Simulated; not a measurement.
## Run report: BaTiO3, single-point calculation

- system: BaTiO3 (P4mm, 10 atoms in the cell)
- method: DFT PBE+U, scalar-relativistic, plane waves, PAW, PAW set soft_1, Ueff = 4 eV on Ti d, no spin polarisation

The structure derives from an entry of the Crystallography Open Database. Figures and captions count atoms from 1; the log counts them from 0 in places.

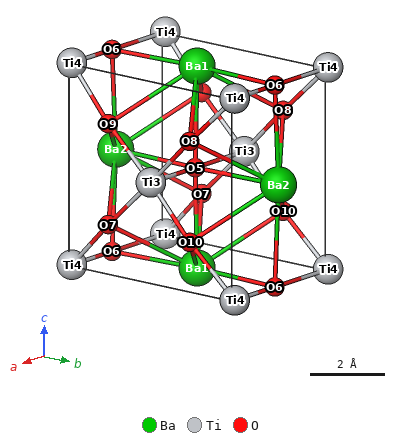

Fig. 1: The structure as given in the input (ball-and-stick view of the cell of the calculation, seen at an oblique angle; atoms are numbered from 1 in the order of the input). An atom can appear more than once, as a periodic image.

**Input file**
```yaml
crystal:
  lattice:
    - [-4.0288515463, 0.0, 0.0]
    - [0.0, 4.0288515463, 4.0288515463]
    - [0.0, 4.0288515463, -4.0288515463]
  atoms:
    - { symbol: Ba, position: [0.4995101531, 0.5, 0.0] }
    - { symbol: Ba, position: [0.4995101531, 0.0, 0.5] }
    - { symbol: Ti, position: [0.9948775102, 0.5, 0.5] }
    - { symbol: Ti, position: [0.9689644184, 0.0, 0.0] }
    - { symbol: O, position: [0.5200548002, 0.5, 0.5] }
    - { symbol: O, position: [0.5387212548, 0.0, 0.0] }
    - { symbol: O, position: [0.0144533833, 0.25, 0.25] }
    - { symbol: O, position: [0.0144533833, 0.75, 0.75] }
    - { symbol: O, position: [0.0144533833, 0.25, 0.75] }
    - { symbol: O, position: [0.0144533833, 0.75, 0.25] }
basis:
  ecutwfc: 520.0
kpoints:
  mp_grid: { grid: [8, 6, 6] }
hamiltonian:
  xc: pbe
  pseudopotentials: { kind: paw, paw: { folder: soft_1 } }
  hubbard: { sites: [{ species: Ti, l: d, u_eff: 4.0 }] }
scf:
  occupations: { method: gaussian, width: 0.05 }
output:
  forces: true
  stress: true
  eigenvalues: true
  write_density: true
  write_potential: true
  elf: true
  volumetric_format: npy
```

Hardware: 4 threads of AMD EPYC (Zen 5), 16 GiB of memory available, shared host.

Command:
```bash
dft run input.yaml --threads 4 --pin off --max-ram 8192MiB --backend cpu --events-out ev --progress --plain --runs-dir out
```

**What the program printed**
```
Ba: projections on atomic orbitals take those of the free atom [Kr 4d10] 5s2 5p6 6s2, of charge +0.00 (hamiltonian.pseudopotentials.projection_atoms); the dataset's partial waves leave at most 1.0e-5 of an orbital's norm unspanned inside its sphere
Ti: projections on atomic orbitals take those of the free atom [Ne] 3s2 3p6 3d2 4s2, of charge +0.00 (hamiltonian.pseudopotentials.projection_atoms); the dataset's partial waves leave at most 4.5e-7 of an orbital's norm unspanned inside its sphere
O: projections on atomic orbitals take those of the free atom [He] 2s2 2p4, of charge +0.00 (hamiltonian.pseudopotentials.projection_atoms); the dataset's partial waves leave at most 1.9e-8 of an orbital's norm unspanned inside its sphere
Engine: dft, x86_64-unknown-linux-gnu
Pseudopotentials: kind: paw
Pseudopotential: Ba, paw, valence charge 10, recommended cutoff 420 eV (normal), [file]
Pseudopotential: Ti, paw, valence charge 12, recommended cutoff 420 eV (normal), [file]
Pseudopotential: O, paw, valence charge 6, recommended cutoff 420 eV (normal), [file]
Functional definition: PBE
  parameter kappa = 0.804
  parameter beta = 0.06672455060314922
  exchange = pbe_x(kappa = kappa, mu = beta*pi^2/3)
  correlation = pbe_c(beta = beta)
Crystal: 10 atoms, lattice volume = 130.790 Å³
Basis set: ecut = 520 eV, 3531 PW (Γ), exchange–correlation on 60×90×90 points (8 copies of the dense FFT grid, shifted against one another)
Bands: 50, of which v1, the nominal top of the filled ones, is band 40 counted from 1 (39 counted from 0)
Symmetry: 8 space group operations
Space group: P4mm (ITA 99), of the structure as read, at distance tolerance 5.1e-5 Å
k-points: 50 of 288 (time reversal used)
Non-local potential: Ba, projectors of the file, l = 0: 3, l = 1: 2, l = 2: 2, l = 3: 2
Non-local potential: Ti, projectors of the file, l = 0: 3, l = 1: 2, l = 2: 3, l = 3: 1
Non-local potential: O, projectors of the file, l = 0: 2, l = 1: 2, l = 2: 1
PAW form: soft (Blöchl's): semilocal exchange-correlation on the pseudo side does not see the compensation charge
PAW one-centre angular grid: Ba, 194 points (default); XC on 64 Gauss nodes
PAW one-centre angular grid: Ti, 590 points (default); XC on 64 Gauss nodes
PAW one-centre angular grid: O, 110 points (default); XC on 64 Gauss nodes
Initial density: superposition of atomic densities (chi_scale 0.1, normalization cell, long waves of neutral atoms under a Hubbard term (reshape's long-wave potential 0.00 eV rms, cloud 2.81 Å wide))
Initial wavefunctions: pseudopotential atomic-orbital guess
Functional: x = pbe(κ = 0.804, μ = 0.2195149727645171), c = pbe(β = 0.06672455060314922)
SCF iter   1: F=—  HF=-20313.778671 eV  |F-HF|=—  |Δ(HF+E_count)|=         —  Δρ=5.92e-2  dr2=6.64e0  ethr=3.10e-3  ⟨swp⟩=8.0  Hψ=10499  notcnv=0
preconditioner: auto → Resta (q_TF=auto, 2.514 Å⁻¹)  ε∞=5.3  [insulator: Δε(μ)=3.385 eV  Ē_g=12.137 eV  σ=0.050 eV  W_gap=1.00  n_scr=38 (ndim 8)  ℏωp=25.2 eV  f_vac=0.000  D(μ)=0.00/eV (n_scr^D=0)  ε∞_Penn≈5.3]
SCF iter   2: F=—  HF=-20312.624847 eV  |F-HF|=—  |Δ(HF+E_count)|=    1.15e0  Δρ=3.00e-2  dr2=1.21e0  ethr=3.10e-3  ⟨swp⟩=3.4  Hψ=5912  notcnv=0  defer=146
SCF iter   3: F=—  HF=-20312.509659 eV  |F-HF|=—  |Δ(HF+E_count)|=   1.15e-1  Δρ=1.45e-2  dr2=3.39e-1  ethr=1.51e-3  ⟨swp⟩=2.3  Hψ=3790  notcnv=0  defer=146
SCF iter   4: F=—  HF=-20312.494113 eV  |F-HF|=—  |Δ(HF+E_count)|=   1.55e-2  Δρ=7.14e-3  dr2=6.23e-2  ethr=4.24e-4  ⟨swp⟩=2.4  Hψ=4433  notcnv=0  defer=139
SCF iter   5: F=—  HF=-20312.493357 eV  |F-HF|=—  |Δ(HF+E_count)|=   7.56e-4  Δρ=1.63e-3  dr2=3.29e-3  ethr=7.79e-5  ⟨swp⟩=2.3  Hψ=4443  notcnv=0  defer=126
SCF iter   6: F=—  HF=-20312.494814 eV  |F-HF|=—  |Δ(HF+E_count)|=   1.46e-3  Δρ=9.23e-4  dr2=1.17e-3  ethr=4.11e-6  ⟨swp⟩=2.1  Hψ=4499  notcnv=0  defer=126
SCF iter   7: F=—  HF=-20312.494794 eV  |F-HF|=—  |Δ(HF+E_count)|=   2.03e-5  Δρ=3.39e-4  dr2=1.66e-4  ethr=1.46e-6  ⟨swp⟩=2.0  Hψ=4035  notcnv=0  defer=126
SCF iter   8: F=—  HF=-20312.494794 eV  |F-HF|=—  |Δ(HF+E_count)|=   7.36e-7  Δρ=1.00e-4  dr2=1.11e-5  ethr=2.08e-7  ⟨swp⟩=2.3  Hψ=3948  notcnv=0  defer=123
SCF iter   9: F=—  HF=-20312.494804 eV  |F-HF|=—  |Δ(HF+E_count)|=   9.76e-6  Δρ=5.77e-5  dr2=4.06e-6  ethr=1.38e-8  ⟨swp⟩=2.0  Hψ=3916  notcnv=0  defer=123
SCF iter  10: F=—  HF=-20312.494804 eV  |F-HF|=—  |Δ(HF+E_count)|=   3.59e-9  Δρ=1.18e-5  dr2=2.00e-7  ethr=5.08e-9  ⟨swp⟩=2.0  Hψ=3826  notcnv=0  defer=123
SCF iter  11: F=-20312.494804 eV  HF=-20312.494804 eV  |F-HF|=1.46e-8  |Δ(HF+E_count)|=   8.95e-8  Δρ=6.92e-6  dr2=6.71e-8  ethr=1.25e-10  ⟨swp⟩=17.2  Hψ=18102  notcnv=0
SCF 1 converged in 11 iterations: F = -20312.494804 eV  dr2 = 6.71e-8
  greatest PAW one-centre occupation: 0.999 electrons in one spin orbital (limit 2), on the Ti atom at site 2 (counted from 0), in its partial waves of l = 0
```

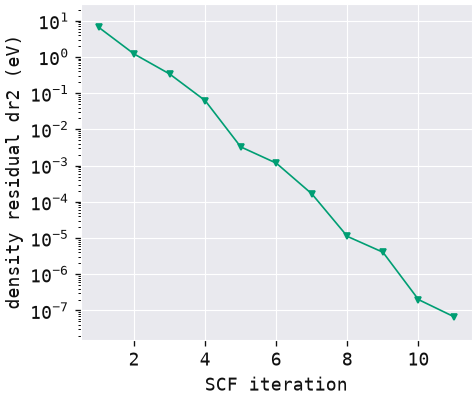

Fig. 2: Convergence of the self-consistent field: density residual dr2 against the SCF iteration. The residual falls at every step.

```
SCF converged after 11 iterations
Free energy (F): -20312.494804 eV
Harris-Foulkes:  -20312.494804 eV  (|F-HF|=1.46e-8)
Internal energy: -20312.494804 eV  (E = F + TS)
E sigma→0 (E₀):  -20312.494804 eV
Fermi energy:    11.433765 eV
--- Per-component energies (eV) ---
  E_band       = -308.827455
  E_kinetic    = 1891.663247
  E_local      = -4424.003073  (includes V_loc(G=0)·N_el)
  E_nonlocal   = 613.247994
  E_hartree    = 1695.825551
  E_xc         = -1065.716968
  E_vxc        = -1105.207432  (∫ρ·V_xc dr)
  E_hubbard    = 6.755850  (on-site DFT+U / exact-exchange correction)
  E_vhub       = 4.690307  (the Hubbard potential's part of the band-sum identity)
  E_paw        = -13444.519645  (= ΣΔE_a)
  E_vpaw       = -680.865062  (= ΣTr[D̂ρ^β])
  E_aug_tail   = 0.001192  (compensation charges beyond the density's cutoff)
  E_ewald      = -5585.748952
  E_smearing   = -0.000000  (= −TS)
  E_closure    = -0.000000  (closes the sum)
  Σ components = -20312.494804   (vs F -20312.494804, Δ=0.00e0)
--- Forces (eV/Å), atoms counted from 1 ---
  atom   1  Ba     0.06341516     0.00000000    -0.00000000
  atom   2  Ba     0.06341516     0.00000000    -0.00000000
  atom   3  Ti     0.10279857    -0.00000000    -0.00000000
  atom   4  Ti    -1.94202798    -0.00000000     0.00000000
  atom   5  O     -0.03325494     0.00000000     0.00000000
  atom   6  O      1.83730977     0.00000000    -0.00000000
  atom   7  O     -0.02291997     0.03882650     0.00000000
  atom   8  O     -0.02291997    -0.03882650     0.00000000
  atom   9  O     -0.02291997     0.00000000     0.03882650
  atom  10  O     -0.02291997     0.00000000    -0.03882650
  max |Σ_I F_I| component: 2.41e-5 eV/Å
--- Stress (GPa, compression-positive) ---
        6.954122       0.000000       0.000000
        0.000000       0.889965      -0.000000
        0.000000      -0.000000       0.889965
  P = ⅓ Tr σ = 2.9114 GPa (29.114 kbar)
--- Band table (eV; the first three rows and the last of 50) ---
  k-point 0: bands = ["-47.4798", "-47.1964", "-23.6698", "-23.6626", "-23.6626", "-23.5688", "-23.3873", "-23.3873", "-14.6089", "-14.4114", "-6.7582", "-6.4333", "-5.9508", "-5.8776", "-5.8776", "-5.7917", "0.1412", "0.1412", "0.2030", "0.2030", "0.2299", "0.5771", "5.8665", "6.5224", "6.5792", "7.6415", "7.6415", "7.7566", "7.8219", "7.8219", "8.2377", "8.6865", "8.6865", "9.1153", "9.1949", "9.1949", "9.7518", "9.9122", "9.9122", "10.2127", "12.6041", "12.8668", "12.8668", "14.0283", "14.1272", "14.1272", "14.2102", "14.3526", "14.8746", "15.2218"]
  k-point 1: bands = ["-47.4798", "-47.1964", "-23.6698", "-23.6624", "-23.6622", "-23.5688", "-23.3877", "-23.3876", "-14.5948", "-14.4236", "-6.7770", "-6.4813", "-5.9611", "-5.8710", "-5.8372", "-5.7966", "0.1434", "0.2030", "0.2071", "0.2525", "0.2728", "0.5534", "5.9815", "6.6582", "6.6637", "7.5483", "7.6548", "7.6704", "7.7596", "7.7949", "8.2858", "8.5968", "8.6214", "9.0199", "9.0529", "9.1874", "9.4943", "9.8099", "9.8512", "10.1326", "12.7912", "12.8867", "12.9212", "13.9673", "14.0371", "14.2607", "14.3267", "14.3687", "14.9282", "15.4754"]
  k-point 2: bands = ["-47.4798", "-47.1965", "-23.6698", "-23.6620", "-23.6615", "-23.5688", "-23.3886", "-23.3880", "-14.5569", "-14.4580", "-6.8179", "-6.5632", "-5.9431", "-5.8541", "-5.8101", "-5.8059", "0.1480", "0.2028", "0.3120", "0.3501", "0.4127", "0.4908", "6.2663", "6.8994", "7.0718", "7.1271", "7.5461", "7.6065", "7.7086", "7.8730", "8.0968", "8.4518", "8.4712", "8.7075", "8.9676", "9.0487", "9.1843", "9.6259", "9.7418", "9.9434", "12.9496", "13.1339", "13.2188", "13.6724", "13.8556", "14.0149", "14.4958", "14.9998", "15.0887", "16.1215"]
  k-point 49: bands = ["-47.4790", "-47.1956", "-23.7078", "-23.6611", "-23.6611", "-23.6090", "-23.3853", "-23.3853", "-14.4134", "-14.4134", "-6.3288", "-6.1522", "-6.1494", "-5.9740", "-5.8743", "-5.8743", "0.0725", "0.1668", "0.1944", "0.1944", "0.5281", "0.5682", "5.8056", "5.9097", "6.2611", "6.2611", "6.3727", "6.5012", "7.4438", "7.4438", "7.8339", "7.8721", "8.3808", "8.3808", "9.3532", "9.3647", "9.3929", "9.3929", "10.0235", "10.0235", "13.9424", "14.0744", "14.0744", "14.1463", "14.4496", "14.4496", "14.8342", "14.8848", "17.5098", "17.6200"]
Occupation matrices written to [file]
```

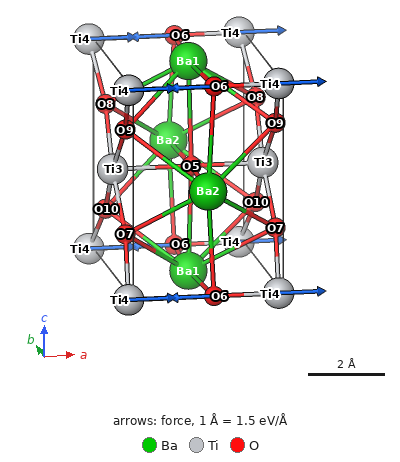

Fig. 3: Forces on the atoms as blue arrows (ball-and-stick view of the cell of the calculation, seen at an oblique angle; atoms are numbered from 1 in the order of the input); the smallest are left out. The largest act on Ti4 (1.94 eV/Å); O6 (1.84 eV/Å). The geometry is not a stationary point of this energy.

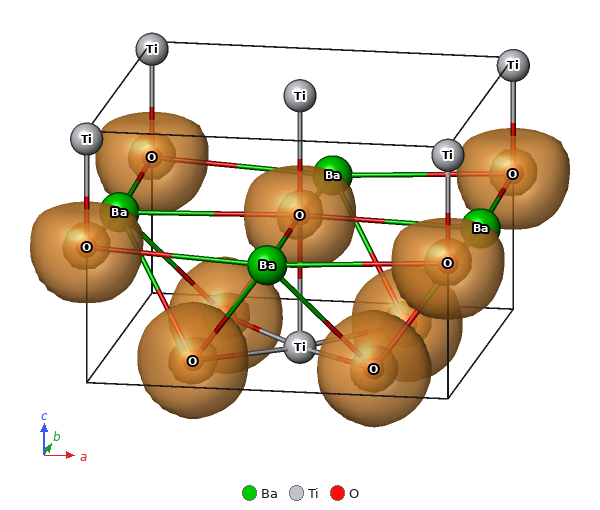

Fig. 4: Isosurface of the ELF at 0.7 (orange), seen slightly off an axis. Only the valence region is drawn (cores and ρ < 0.01 e/Å³ removed). Sticks mark near contacts. The outline is the cell set on symmetry axes. Profiles from the grid: Ti–O (1.73 Å): the ELF is about 0.30 at the midpoint. Ba–O (2.81 Å): the ELF is about 0.15 at the midpoint (a contact without a shared pair). The fields are those of the smooth PAW valence density.

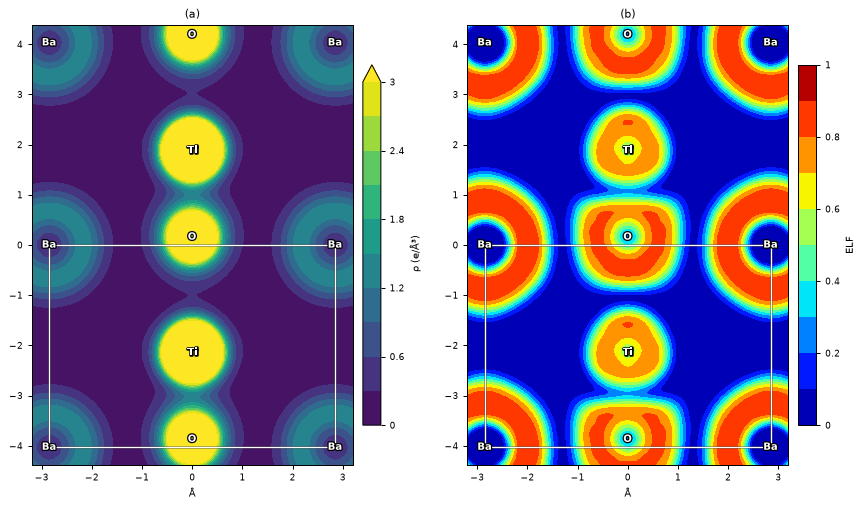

Fig. 5: (a) valence charge density (pseudo); (b) ELF on the (010) plane of the conventional cell. Atoms in the plane: Ba, Ti and O. Ti–O (1.73 Å): ρ is about 1.3 e/Å³ halfway; the ELF is about 0.30 at the midpoint. Ba–O (2.85 Å): ρ at the midpoint is about 0.18 e/Å³; the ELF is about 0.10 at the midpoint, which marks a contact without a shared pair. Away from the nuclei the density in this plane falls to 0.03 e/Å³ at its lowest. The strong features right at Ba and Ti lie inside the PAW spheres (semicore, d or f shells) and say nothing about bonding.

**Results in brief**

- outcome: converged
- space group (tolerance 0.01 Å): P4mm (99)
- electrons treated: 80
- free energy: −20312.4948 eV
- Fermi energy: 11.434 eV
- gap on the k-point mesh: 2.34 eV
- pressure: 2.91 GPa
- largest force (length of the vector): 1.942 eV/Å
- wall time: 5.8 s (CPU time 22 s)
- peak memory: 0.96 GiB
